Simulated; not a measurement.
# ZrS₂: phonon dispersion

ZrS₂, trigonal, space group P3̄m1 (No. 164), with a = 3.596 Å and c = 5.652 Å. Frequencies computed with LDA by density-functional perturbation theory on 3 × 3 × 2 wavevectors (a plane-wave cutoff of 952 eV and 9 × 9 × 6 k-points). The density of states beside it is slightly smoothed.

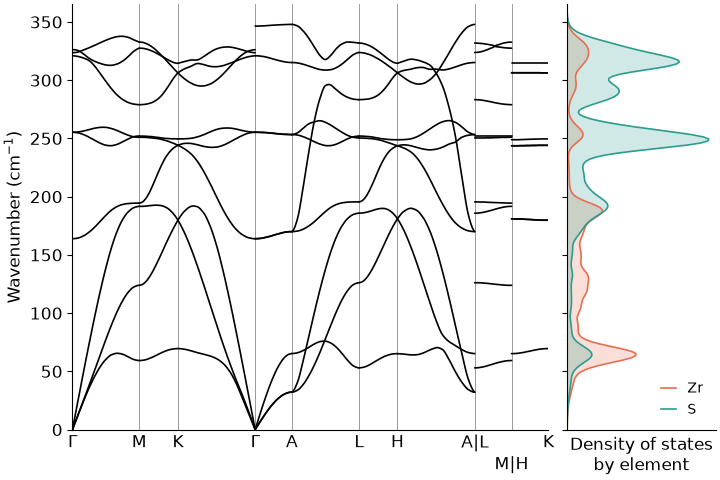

**How many atoms does the primitive cell hold, judging by the number of branches?** Three: there are 9 branches, three for each atom.

**Which of the acoustic branches coincide along a line from Γ?** Along Γ–A, for example, the two lowest branches coincide: they are the transverse acoustic pair, which reaches 32.1 cm⁻¹ at A.

**What is the highest frequency on the path, in cm⁻¹ and in THz?** 348 cm⁻¹, which is 10.43 THz.

**What do the slopes of the acoustic branches at Γ tell?** The slopes of the acoustic branches next to Γ give speeds of sound towards M of 2.8 km/s for the two transverse waves and 5.6 km/s for the longitudinal one.

In the lowest 30 % of the frequency range Zr has 72 % of the density of states, in the highest quarter S has 83 %. The LO–TO splitting is included. It puts the highest mode at Γ, approached from A, at 346 cm⁻¹; without it all modes there would lie at 326 cm⁻¹ or below. The splitting depends on the direction from which Γ is reached, so some branches jump there.

Measured cost: 5.7 min on 4 threads of Arm Neoverse V2, shared host (DFPT phonons, LDA, ZrS2, 3 atoms, k-mesh 9×9×6, cutoff 952.4 eV, q-mesh 3×3×2).
